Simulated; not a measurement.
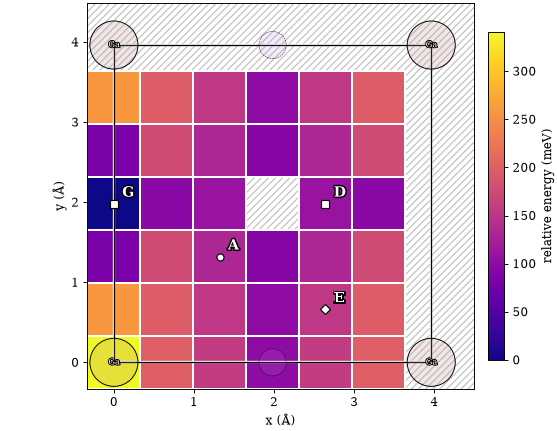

N₂ on a GaAs(100) slab cut from the F-43m phase, its upper half relaxed before the scan (4 atoms of substrate and one adsorbate in a 1 × 1 cell). N2 is moved over the surface cell; relaxed at each place: the height of the adsorbate's atoms; substrate rigid; the origin of the map has the adsorbate above Ga4. Places are given modulo a cell vector. The map is drawn in real space over the plane of the surface. The scan uses a 6 × 6 grid; 15 points were computed and 20 follow by symmetry. At 1 point there is no value. Energies: meV, counted from the lowest grid point. The relaxed height changes by up to 1.6 Å between neighbouring points. With one adsorbate in each 1 × 1 cell, its nearest image is 4.0 Å away, so neighbouring adsorbates interact. Computed with an electronic-structure code, DFT LDA, scalar-relativistic, plane waves, PAW. Settings: cutoff 420 eV, k-mesh 7×7×1, gaussian smearing 0.05 eV, no spin polarisation.

Drawn: one coloured cell a grid point, labelled circles for the atoms of the top layer and small ones for the second layer, the outline of one cell of the plane, hatched blanks where no value was computed, lettered points.

Rank the lettered points by energy, lowest first.

Answer. G (0 meV), D (110 meV), A (131 meV), E (152 meV).

PAW datasets: the set soft_1.

The run behind this (6 atoms in its input) took 54 min of wall time on one thread of Arm Neoverse V2. Launch command: `dft run input.yaml --threads 1 --pin off --max-ram 3072MiB --backend cpu --events-out ev --progress --plain --runs-dir out`. The host was shared, and the program was a development build.
